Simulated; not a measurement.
**The CdS/CdSe superlattice along [001]: levels across the interface**

Wanted: how the levels line up in the CdS/CdSe superlattice along [001]. Spin–orbit coupling is left out of the bands throughout.

Program: an electronic-structure code. Level of theory: DFT, LDA, plane-wave PAW, scalar-relativistic; PAW set soft_1. Results are calculated unless marked as measured.

**1. The starting structure**

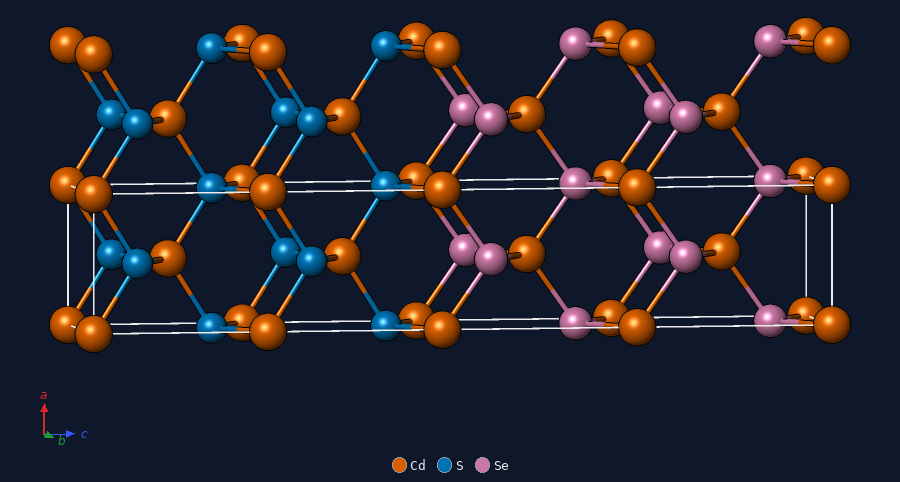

Start, viewed from the side, with the c axis across the page; cadmium orange, sulfur blue, selenium pink. 2×1×1 cells are drawn. Some periodic images of atoms are drawn too.

The cell holds 16 atoms: 8 Cd, 4 S and 4 Se. Cell: a = 4.342 Å, b = 4.342 Å, c = 23.270 Å, α = 90.0°, β = 90.0°, γ = 90.0°. It derives from CdS and CdSe. How the cell was made: superlattice; lower half CdS; upper half CdSe; 8 atomic planes a side; in-plane lattice 6.1405 Å as the cubic edge; in-plane lattice (Å): 6.1405. The structure's axis is c.

**2. Relaxing the atoms**

Atoms near a foreign or missing neighbour move off the ideal sites, so they are relaxed first.

Contents of input.yaml:

```yaml
crystal:
  lattice:
    - [4.3420191692, 0.0, 0.0]
    - [0.0, 4.3420191692, 0.0]
    - [0.0, 0.0, 23.2704915206]
  atoms:
    - { symbol: Cd, position: [0.0, 0.0, 0.0] }
    - { symbol: S, position: [0.5, 0.0, 0.0590308047] }
    - { symbol: Cd, position: [0.5, 0.5, 0.1180616094] }
    - { symbol: S, position: [0.0, 0.5, 0.1770924142] }
    - { symbol: Cd, position: [0.0, 0.0, 0.2361232189] }
    - { symbol: S, position: [0.5, 0.0, 0.2951540236] }
    - { symbol: Cd, position: [0.5, 0.5, 0.3541848283] }
    - { symbol: S, position: [0.0, 0.5, 0.4132156331] }
    - { symbol: Cd, position: [0.0, 0.0, 0.4722464378] }
    - { symbol: Se, position: [0.5, 0.0, 0.5382156331] }
    - { symbol: Cd, position: [0.5, 0.5, 0.6041848283] }
    - { symbol: Se, position: [0.0, 0.5, 0.6701540236] }
    - { symbol: Cd, position: [0.0, 0.0, 0.7361232189] }
    - { symbol: Se, position: [0.5, 0.0, 0.8020924142] }
    - { symbol: Cd, position: [0.5, 0.5, 0.8680616094] }
    - { symbol: Se, position: [0.0, 0.5, 0.9340308047] }
kpoints:
  mp_grid: { grid: [6, 6, 1] }
scf:
  occupations: { method: fermi_dirac, width: 0.02 }
  n_extra_bands: 16
hamiltonian:
  xc: lda
  pseudopotentials: { kind: paw, paw: { folder: soft_1 }, xc_functional: pbe }
output:
  forces: true
relax:
  f_tol: 0.03
  max_steps: 40
  cell: { fix: [a, b, angles] }
```

Launch:

```sh
dft run input.yaml --threads 4 --pin off --max-ram 11264MiB --backend cpu --events-out ev --progress --plain --runs-dir out
```

Numbers of over 12 decimals in the logs are rounded to 6 here.

What it wrote:

```text
scf.n_extra_bands = 16 over 124 filled bands (N_el = 248.0): the run solves 140 bands
Engine: dft, x86_64-unknown-linux-gnu
Pseudopotentials: kind: paw
Pseudopotential: Cd, paw, valence charge 20, recommended cutoff 420 eV (normal), soft_1/Cd.paw
Pseudopotential: S, paw, valence charge 6, recommended cutoff 420 eV (normal), soft_1/S.paw
Pseudopotential: Se, paw, valence charge 16, recommended cutoff 420 eV (normal), soft_1/Se.paw
Functional definition: SPW92
  exchange = slater_x
  correlation = pw_c
Crystal: 16 atoms, lattice volume = 438.722 Å³
Basis set: ecut = 420 eV, 8573 PW (Γ)
Bands: 140, of which v1, the nominal top of the filled ones, is band 124 counted from 1 (123 counted from 0)
Symmetry: 8 space group operations
Space group: P-4m2 (ITA 115), of the structure as read, at distance tolerance 7.6e-5 Å
k-points: 10 of 36
Non-local potential: Cd, projectors of the file, l = 0: 3, l = 1: 2, l = 2: 2, l = 3: 1
Non-local potential: S, projectors of the file, l = 0: 2, l = 1: 2, l = 2: 1
Non-local potential: Se, projectors of the file, l = 0: 2, l = 1: 2, l = 2: 3, l = 3: 1
PAW form: soft (Blöchl's): semilocal exchange-correlation on the pseudo side does not see the compensation charge
PAW frozen core: Cd, regenerated for the run's functional, and the local potential with it (the file was generated under x = pbe(κ = 0.804, μ = 0.219515), c = pbe(β = 0.066725))
PAW frozen core: S, regenerated for the run's functional, and the local potential with it (the file was generated under x = pbe(κ = 0.804, μ = 0.219515), c = pbe(β = 0.066725))
PAW frozen core: Se, regenerated for the run's functional, and the local potential with it (the file was generated under x = pbe(κ = 0.804, μ = 0.219515), c = pbe(β = 0.066725))
PAW one-centre angular grid: Cd, 590 points (default); XC on 64 Gauss nodes
PAW one-centre angular grid: S, 110 points (default); XC on 64 Gauss nodes
PAW one-centre angular grid: Se, 590 points (default); XC on 64 Gauss nodes
Initial density: superposition of atomic densities (chi_scale 0.1, normalization cell, long waves of neutral atoms (reshape's long-wave potential 2.93 eV rms, cloud 2.64 Å wide))
Initial wavefunctions: pseudopotential atomic-orbital guess
Functional: x = slater, c = lda
SCF iter   1: F=—  HF=-89966.183513 eV  |F-HF|=—  |Δ(HF+E_count)|=         —  Δρ=3.94e-2  dr2=7.36e0  ethr=3.10e-3  ⟨swp⟩=6.0  Hψ=5041  notcnv=0
preconditioner: auto → LDOS  [metal: Δε(μ)=0.032 eV  Ē_g=10.944 eV  σ=0.020 eV  W_gap=0.35  n_scr=122 (ndim 8)  ℏωp=21.3 eV  f_vac=0.134  D(μ)=1.73/eV (n_scr^D=6)  β→1.0]
SCF iter   2: F=—  HF=-89966.006706 eV  |F-HF|=—  |Δ(HF+E_count)|=   1.77e-1  Δρ=3.82e-2  dr2=6.57e0  ethr=2.97e-3  ⟨swp⟩=3.0  Hψ=3047  notcnv=0  defer=86
preconditioner: auto → Resta (q_TF=auto, 2.481 Å⁻¹)  ε∞=5.6  [insulator: Δε(μ)=0.479 eV  Ē_g=9.935 eV  σ=0.020 eV  W_gap=1.00  n_scr=122 (ndim 8)  ℏωp=21.3 eV  f_vac=0.171  D(μ)=0.00/eV (n_scr^D=0)  ε∞_Penn≈5.6  β→0.5]
SCF iter   3: F=—  HF=-89963.493439 eV  |F-HF|=—  |Δ(HF+E_count)|=    2.51e0  Δρ=6.51e-3  dr2=1.12e-1  ethr=2.65e-3  ⟨swp⟩=3.9  Hψ=3196  notcnv=0  defer=83
SCF iter   4: F=—  HF=-89963.459724 eV  |F-HF|=—  |Δ(HF+E_count)|=   3.37e-2  Δρ=1.22e-3  dr2=7.85e-3  ethr=4.52e-5  ⟨swp⟩=2.4  Hψ=2666  notcnv=0  defer=83
SCF iter   5: F=—  HF=-89963.458867 eV  |F-HF|=—  |Δ(HF+E_count)|=   8.57e-4  Δρ=3.41e-4  dr2=6.54e-4  ethr=3.17e-6  ⟨swp⟩=2.3  Hψ=2120  notcnv=0  defer=83
SCF iter   6: F=—  HF=-89963.458892 eV  |F-HF|=—  |Δ(HF+E_count)|=   2.54e-5  Δρ=1.23e-4  dr2=1.03e-4  ethr=2.64e-7  ⟨swp⟩=2.0  Hψ=2237  notcnv=0  defer=83
SCF iter   7: F=—  HF=-89963.458910 eV  |F-HF|=—  |Δ(HF+E_count)|=   1.76e-5  Δρ=4.50e-5  dr2=1.64e-5  ethr=4.14e-8  ⟨swp⟩=2.0  Hψ=2237  notcnv=0  defer=83
SCF iter   8: F=—  HF=-89963.458730 eV  |F-HF|=—  |Δ(HF+E_count)|=   1.80e-4  Δρ=1.62e-5  dr2=1.23e-6  ethr=6.62e-9  ⟨swp⟩=2.0  Hψ=2251  notcnv=0  defer=83
SCF iter   9: F=—  HF=-89963.458731 eV  |F-HF|=—  |Δ(HF+E_count)|=   6.54e-7  Δρ=4.68e-6  dr2=1.33e-7  ethr=4.97e-10  ⟨swp⟩=2.0  Hψ=1550  notcnv=0  defer=83
SCF iter  10: F=-89963.458731 eV  HF=-89963.458731 eV  |F-HF|=1.24e-8  |Δ(HF+E_count)|=   3.63e-8  Δρ=1.61e-6  dr2=2.23e-8  ethr=4.03e-11  ⟨swp⟩=4.3  Hψ=4690  notcnv=0
SCF 1 converged in 10 iterations: F = -89963.458731 eV  dr2 = 2.23e-8
  greatest PAW one-centre occupation: 1.001 electrons in one spin orbital (limit 2), on the Cd atom at site 12 (counted from 0), in its partial waves of l = 0
relax step   1: F+E_penalty+E_count = -89963.45873097 eV  Δ(F+E_penalty+E_count) = +0.000e0 eV  max|allowed force component| = 4.017e-2 eV/Å  Δτ_max = 0.0000 Å  P = -4.046 GPa  Ω = 438.722 Å³  fix = [a, b, alpha, beta, gamma]  reactions: a -4.419, b -4.419 GPa  (10 SCF iters, dr2 threshold 1.00e-7 eV, accepted)
Crystal: 16 atoms, lattice volume = 417.515 Å³
Basis set: ecut = 420 eV, 8211 PW (Γ)
Initial density: handed on by an earlier stage of this run
Initial wavefunctions: those handed on with the density
iter 1 solved again at ethr=4.29e-5 eV; its pass at ethr=3.10e-3 eV (dr2=1.06e-1 eV) is discarded
SCF iter   1: F=—  HF=-89963.740730 eV  |F-HF|=—  |Δ(HF+E_count)|=         —  Δρ=2.32e-3  dr2=1.07e-1  ethr=4.29e-5  ⟨swp⟩=3.3  Hψ=8452  notcnv=0
preconditioner: auto → Resta (q_TF=auto, 2.501 Å⁻¹)  ε∞=5.2  [insulator: Δε(μ)=0.442 eV  Ē_g=10.635 eV  σ=0.020 eV  W_gap=1.00  n_scr=120 (ndim 8)  ℏωp=21.8 eV  f_vac=0.148  D(μ)=0.00/eV (n_scr^D=0)  ε∞_Penn≈5.2]
SCF iter   2: F=—  HF=-89963.724845 eV  |F-HF|=—  |Δ(HF+E_count)|=   1.59e-2  Δρ=1.25e-3  dr2=1.53e-2  ethr=4.29e-5  ⟨swp⟩=3.6  Hψ=1888  notcnv=0  defer=3
SCF iter   3: F=—  HF=-89963.722778 eV  |F-HF|=—  |Δ(HF+E_count)|=   2.07e-3  Δρ=4.60e-4  dr2=1.23e-3  ethr=6.17e-6  ⟨swp⟩=2.7  Hψ=1814  notcnv=0  defer=27
SCF iter   4: F=—  HF=-89963.722579 eV  |F-HF|=—  |Δ(HF+E_count)|=   1.99e-4  Δρ=1.24e-4  dr2=1.29e-4  ethr=4.96e-7  ⟨swp⟩=2.0  Hψ=2469  notcnv=0  defer=27
SCF iter   5: F=—  HF=-89963.722531 eV  |F-HF|=—  |Δ(HF+E_count)|=   4.80e-5  Δρ=6.18e-5  dr2=1.92e-5  ethr=5.22e-8  ⟨swp⟩=2.0  Hψ=2263  notcnv=0  defer=27
SCF iter   6: F=—  HF=-89963.722533 eV  |F-HF|=—  |Δ(HF+E_count)|=   2.48e-6  Δρ=2.10e-5  dr2=4.84e-6  ethr=7.76e-9  ⟨swp⟩=2.0  Hψ=2423  notcnv=0  defer=27
SCF iter   7: F=-89963.722533 eV  HF=-89963.722533 eV  |F-HF|=3.06e-8  |Δ(HF+E_count)|=   4.35e-7  Δρ=5.48e-6  dr2=2.05e-7  ethr=6.45e-10  ⟨swp⟩=4.7  Hψ=5165  notcnv=0
SCF 2 converged in 7 iterations: F = -89963.722533 eV  dr2 = 2.05e-7
  greatest PAW one-centre occupation: 1.001 electrons in one spin orbital (limit 2), on the Cd atom at site 14 (counted from 0), in its partial waves of l = 0
relax step   2: F+E_penalty+E_count = -89963.72253290 eV  Δ(F+E_penalty+E_count) = -2.638e-1 eV  max|allowed force component| = 8.825e-2 eV/Å  Δτ_max = 0.0194 Å  P = -1.821 GPa  Ω = 417.515 Å³  energy of the carried Pulay correction = +2.679e-3 eV  fix = [a, b, alpha, beta, gamma]  reactions: a -2.421, b -2.421 GPa  (7 SCF iters, dr2 threshold 1.60e-6 eV, accepted)
Crystal: 16 atoms, lattice volume = 412.116 Å³
Basis set: ecut = 420 eV, 8033 PW (Γ)
iter 1 solved again at ethr=1.19e-5 eV; its pass at ethr=3.10e-3 eV (dr2=2.94e-2 eV) is discarded
SCF iter   1: F=—  HF=-89963.745263 eV  |F-HF|=—  |Δ(HF+E_count)|=         —  Δρ=3.30e-3  dr2=3.03e-2  ethr=1.19e-5  ⟨swp⟩=3.5  Hψ=7373  notcnv=0
preconditioner: auto → Resta (q_TF=auto, 2.507 Å⁻¹)  ε∞=5.2  [insulator: Δε(μ)=0.449 eV  Ē_g=10.680 eV  σ=0.020 eV  W_gap=1.00  n_scr=120 (ndim 8)  ℏωp=21.9 eV  f_vac=0.145  D(μ)=0.00/eV (n_scr^D=0)  ε∞_Penn≈5.2]
SCF iter   2: F=—  HF=-89963.737178 eV  |F-HF|=—  |Δ(HF+E_count)|=   8.09e-3  Δρ=1.46e-3  dr2=4.84e-3  ethr=1.19e-5  ⟨swp⟩=3.3  Hψ=2404  notcnv=0
SCF iter   3: F=—  HF=-89963.736106 eV  |F-HF|=—  |Δ(HF+E_count)|=   1.07e-3  Δρ=2.70e-4  dr2=1.78e-4  ethr=1.95e-6  ⟨swp⟩=2.5  Hψ=2536  notcnv=0
SCF iter   4: F=—  HF=-89963.736043 eV  |F-HF|=—  |Δ(HF+E_count)|=   6.28e-5  Δρ=1.02e-4  dr2=4.38e-5  ethr=7.20e-8  ⟨swp⟩=2.0  Hψ=2663  notcnv=0
SCF iter   5: F=—  HF=-89963.736022 eV  |F-HF|=—  |Δ(HF+E_count)|=   2.08e-5  Δρ=2.33e-5  dr2=4.18e-6  ethr=1.77e-8  ⟨swp⟩=2.0  Hψ=2352  notcnv=0
SCF iter   6: F=-89963.736022 eV  HF=-89963.736022 eV  |F-HF|=1.85e-7  |Δ(HF+E_count)|=   2.78e-7  Δρ=1.33e-5  dr2=9.09e-7  ethr=3.90e-10  ⟨swp⟩=5.0  Hψ=6070  notcnv=0
SCF 3 converged in 6 iterations: F = -89963.736022 eV  dr2 = 9.09e-7
relax step   3: F+E_penalty+E_count = -89963.73602191 eV  Δ(F+E_penalty+E_count) = -1.349e-2 eV  max|allowed force component| = 2.645e-2 eV/Å  Δτ_max = 0.0598 Å  P = -1.183 GPa  Ω = 412.116 Å³  energy of the carried Pulay correction = +3.383e-3 eV  fix = [a, b, alpha, beta, gamma]  reactions: a -1.796, b -1.796 GPa  (6 SCF iters, dr2 threshold 9.67e-7 eV, accepted)
Initial wavefunctions: pseudopotential atomic-orbital guess (no wavefunctions were taken with the density)
iter 1 solved again at ethr=2.97e-7 eV; its pass at ethr=3.10e-3 eV (dr2=7.36e-4 eV) is discarded
SCF iter   1: F=—  HF=-89963.733091 eV  |F-HF|=—  |Δ(HF+E_count)|=         —  Δρ=7.73e-5  dr2=4.36e-6  ethr=2.97e-7  ⟨swp⟩=4.5  Hψ=9287  notcnv=0
preconditioner: auto → Resta (q_TF=auto, 2.507 Å⁻¹)  ε∞=5.2  [insulator: Δε(μ)=0.446 eV  Ē_g=10.678 eV  σ=0.020 eV  W_gap=1.00  n_scr=120 (ndim 8)  ℏωp=21.9 eV  f_vac=0.146  D(μ)=0.00/eV (n_scr^D=0)  ε∞_Penn≈5.2]
SCF iter   2: F=—  HF=-89963.732952 eV  |F-HF|=—  |Δ(HF+E_count)|=   1.39e-4  Δρ=3.94e-5  dr2=1.52e-6  ethr=1.76e-9  ⟨swp⟩=2.5  Hψ=2644  notcnv=0
SCF iter   3: F=—  HF=-89963.732953 eV  |F-HF|=—  |Δ(HF+E_count)|=   6.64e-7  Δρ=1.18e-5  dr2=2.12e-7  ethr=6.11e-10  ⟨swp⟩=1.1  Hψ=1401  notcnv=0
SCF iter   4: F=—  HF=-89963.732953 eV  |F-HF|=—  |Δ(HF+E_count)|=   4.60e-8  Δρ=1.86e-6  dr2=2.43e-8  ethr=8.55e-11  ⟨swp⟩=2.3  Hψ=2527  notcnv=0
SCF iter   5: F=—  HF=-89963.732953 eV  |F-HF|=—  |Δ(HF+E_count)|=   7.47e-9  Δρ=1.02e-6  dr2=4.83e-9  ethr=9.78e-12  ⟨swp⟩=2.0  Hψ=2508  notcnv=0
SCF iter   6: F=—  HF=-89963.732953 eV  |F-HF|=—  |Δ(HF+E_count)|=  3.35e-10  Δρ=2.66e-7  dr2=3.31e-10  ethr=1.95e-12  ⟨swp⟩=2.0  Hψ=2560  notcnv=0
SCF iter   7: F=-89963.732953 eV  HF=-89963.732953 eV  |F-HF|=2.91e-11  |Δ(HF+E_count)|=  5.82e-11  Δρ=6.63e-8  dr2=1.83e-11  ethr=1.00e-12  ⟨swp⟩=5.0  Hψ=5173  notcnv=0
SCF 4 converged in 7 iterations: F = -89963.732953 eV  dr2 = 1.83e-11
relax step   4: F+E_penalty+E_count = -89963.73295261 eV  Δ(F+E_penalty+E_count) = +3.069e-3 eV  max|allowed force component| = 2.646e-2 eV/Å  Δτ_max = 0.0000 Å  P = -1.185 GPa  Ω = 412.116 Å³  fix = [a, b, alpha, beta, gamma]  reactions: a -1.796, b -1.796 GPa  stress off target by 3.78e-2 GPa on what of the cell is left free  SCF on the basis re-selected at this cell (its energy is not comparable with the rows above)  (7 SCF iters)
basis re-selected at this cell: Δ(F+E_penalty+E_count) = +3.069e-3 eV, ΔP = -0.001 GPa vs the last step (what re-selecting the basis moved, of the pressure what is left beyond the Pulay correction that the steps carried, after the strain that the cell walked since its last selection, with what the two solves' SCF thresholds leave and, on support functions, any second-order correction that the steps lacked; it is no measure of the basis error at this ecutwfc). The dense FFT grid was sized anew with the basis: this SCF ran on 30×30×150 points, the steps before it on 30×30×160, so part of this shift can come from that change (see relax.cell in the input reference). [rest of the remark cut]
SCF converged after 7 iterations
Free energy (F): -89963.732953 eV
Harris-Foulkes:  -89963.732953 eV  (|F-HF|=2.91e-11)
Internal energy: -89963.732952 eV  (E = F + TS)
E sigma→0 (E₀):  -89963.732952 eV
Entropy (-TS):   -0.000000 eV (-0.000 meV/atom)
Fermi energy:    7.573349 eV
--- Per-component energies (eV) ---
  E_band       = -5614.727100
  E_kinetic    = 4398.167800
  E_local      = -45015.652927  (includes V_loc(G=0)·N_el)
  E_nonlocal   = -241.825243
  E_hartree    = 21395.780304
  E_xc         = -1937.777020
  E_vxc        = -2263.784438  (∫ρ·V_xc dr)
  E_paw        = -42194.480878  (= ΣΔE_a)
  E_vpaw       = -5283.193887  (= ΣTr[D̂ρ^β])
  E_aug_tail   = 0.000874  (compensation charges beyond the density's cutoff)
  E_ewald      = -26383.560647
  E_core_change = 15.614786  (= ΣΔE_core)
  E_smearing   = -0.000000  (= −TS)
  E_closure    = 0.000000  (closes the sum)
  Σ components = -89963.732953   (vs F -89963.732953, Δ=0.00e0)
--- Forces (eV/Å), atoms counted from 1 ---
  atom   1  Cd     0.00000000     0.00000000    -0.02646199
  atom   2  S     -0.00000000    -0.00000000    -0.00665619
  atom   3  Cd     0.00000000     0.00000000     0.00640004
  atom   4  S     -0.00000000    -0.00000000     0.00478711
  atom   5  Cd     0.00000000     0.00000000     0.00000000
  atom   6  S     -0.00000000    -0.00000000    -0.00478711
  atom   7  Cd     0.00000000     0.00000000    -0.00640004
  atom   8  S     -0.00000000    -0.00000000     0.00665619
  atom   9  Cd     0.00000000     0.00000000     0.02646199
  atom  10  Se    -0.00000000    -0.00000000     0.00894341
  atom  11  Cd     0.00000000     0.00000000    -0.00927081
  atom  12  Se    -0.00000000    -0.00000000    -0.00628544
  atom  13  Cd     0.00000000     0.00000000     0.00000000
  atom  14  Se    -0.00000000    -0.00000000     0.00628544
  atom  15  Cd     0.00000000     0.00000000     0.00927081
  atom  16  Se    -0.00000000    -0.00000000    -0.00894341
  max |Σ_I F_I| component: 7.24e-16 eV/Å
--- Stress (GPa, compression-positive) ---
       -1.795772       0.000000      -0.000000
        0.000000      -1.795772      -0.000000
       -0.000000      -0.000000       0.037803
  P = ⅓ Tr σ = -1.1846 GPa (-11.846 kbar)
--- Relaxed structure (3 steps of the walk, 3 accepted, 1 SCFs on fresh bases) ---
  F+E_penalty+E_count = -89963.73295261 eV   max|allowed force component| = 2.646e-2 eV/Å   (the final SCF, on the basis selected at the relaxed cell)
  cell:  # Å, volume = 412.1164 Å³
    - [4.3420191692, 0.0, 0]
    - [0.0, 4.3420191692, 0.0]
    - [0, 0.0, 21.859306]
  atoms:
    - { symbol: Cd, position: [0, 0.0, 0.00173447] }
    - { symbol: S, position: [0.5, 0.0, 0.060570] }
    - { symbol: Cd, position: [0.5, 0.5, 0.119111] }
    - { symbol: S, position: [0, 0.5, 0.177581] }
    - { symbol: Cd, position: [0, 0.0, 0.236123] }
    - { symbol: S, position: [0.5, 0.0, 0.294665] }
    - { symbol: Cd, position: [0.5, 0.5, 0.353136] }
    - { symbol: S, position: [0, 0.5, 0.411676] }
    - { symbol: Cd, position: [0, 0.0, 0.470512] }
    - { symbol: Se, position: [0.5, 0.0, 0.536807] }
    - { symbol: Cd, position: [0.5, 0.5, 0.603233] }
    - { symbol: Se, position: [0, 0.5, 0.669714] }
    - { symbol: Cd, position: [0, 0.0, 0.736123] }
    - { symbol: Se, position: [0.5, 0.0, 0.802532] }
    - { symbol: Cd, position: [0.5, 0.5, 0.869014] }
    - { symbol: Se, position: [0, 0.5, 0.935440] }
```

Elapsed: 84 s, on 4 threads of Intel Xeon at 2.50GHz (Skylake/Cascade Lake), shared host; peak memory 1.6 GiB.

Step by step:

| step | energy less that of the first step (eV) | largest force component (eV/Å) | pressure (GPa) | volume (Å³) |
| --- | --- | --- | --- | --- |
| 1 | 0.0000 | 0.0402 | -4.05 | 438.72 |
| 2 | -0.2638 | 0.0883 | -1.82 | 417.52 |
| 3 | -0.2773 | 0.0264 | -1.18 | 412.12 |
| 4* | -0.2742 | 0.0265 | -1.18 | 412.12 |

Relaxation steps marked * repeat the geometry before them on a plane-wave basis chosen anew for their cell, so energy and pressure can jump there.

Forces are held to the 8 operations that the run works with; a distortion that breaks them can't arise in this run.

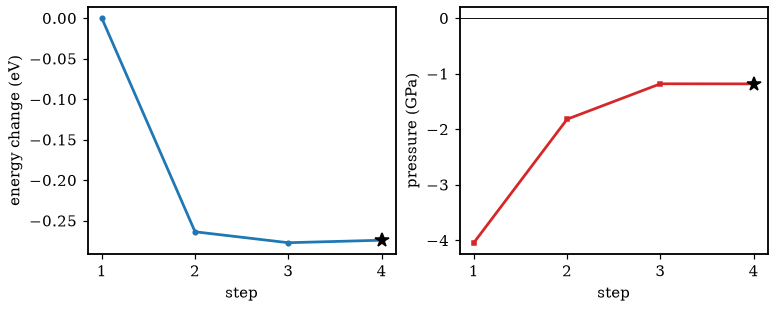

Energy and pressure along the relaxation. Stars mark steps on a basis chosen anew.

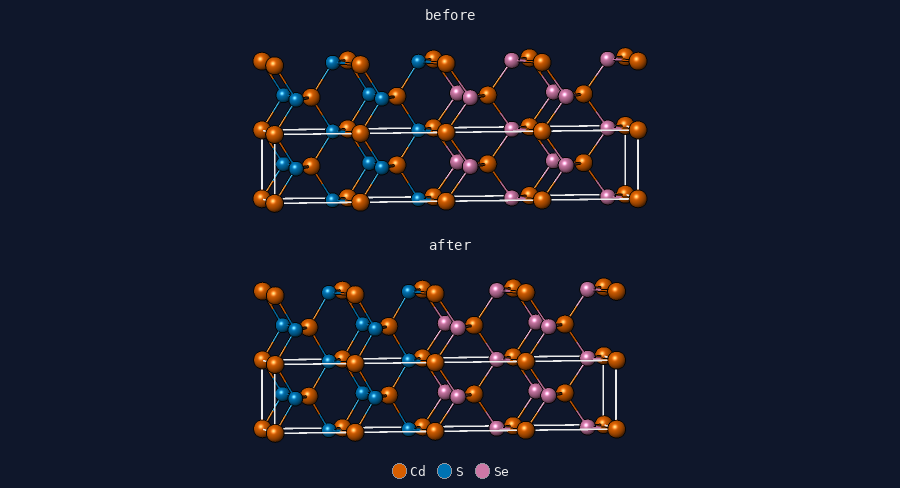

Before and after, at one scale.

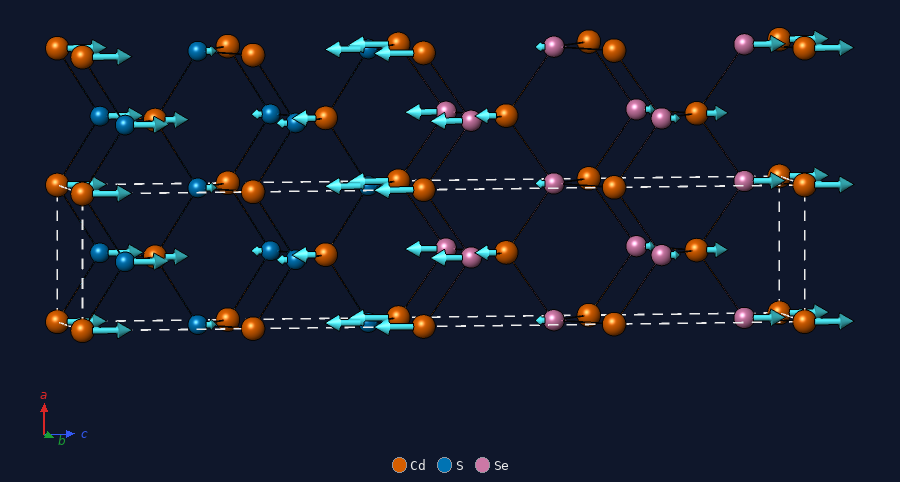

Displacements in the relaxation, exaggerated, measured against the changing cell; the longest in the cell stands for 0.04 Å. 2×1×1 cells are drawn. Some periodic images of atoms are drawn too.

| cell as run | before | after | change |
| --- | --- | --- | --- |
| a (Å) | 4.342 | 4.342 | +0.0 % |
| b (Å) | 4.342 | 4.342 | +0.0 % |
| c (Å) | 23.270 | 21.859 | -6.1 % |
| volume (Å³/atom) | 27.42 | 25.76 | -6.1 % |

The atoms that moved most (Å, as changes of fractional coordinates times the final cell):

| atom | dx | dy | dz | length |
| --- | --- | --- | --- | --- |
| Cd9 | 0.000 | 0.000 | -0.038 | 0.038 |
| Cd1 | 0.000 | 0.000 | 0.038 | 0.038 |
| S8 | 0.000 | 0.000 | -0.034 | 0.034 |
| S2 | 0.000 | 0.000 | 0.034 | 0.034 |
| Se10 | 0.000 | 0.000 | -0.031 | 0.031 |
| Se16 | 0.000 | 0.000 | 0.031 | 0.031 |
| Cd3 | 0.000 | 0.000 | 0.023 | 0.023 |
| Cd7 | 0.000 | 0.000 | -0.023 | 0.023 |

Numbers from this step:

```yaml
free_energy: -89963.7330 eV
fermi_energy: 7.573 eV
gap_by_band_count: 0.4457 eV
symmetry_operations: 8
pressure: -1.185 GPa
```

The relaxation ends with a largest force component of 0.026 eV/Å.

[end of part 1 of 3]

[Logs are printed without paths, hosts, clocks, repeated set-up lines and the standing remarks that a program may print on its own settings, such as how far it seeks lower states.]

[Hosts, paths, dates, database ids (printed as entryN), source tags and the programs' standing remarks are cut or masked in the printed files.]

[Maps of the electrostatic potential energy from the program leave out the sawtooth potential of an applied field or a dipole correction, so their vacuum need not be flat; work functions include it.]
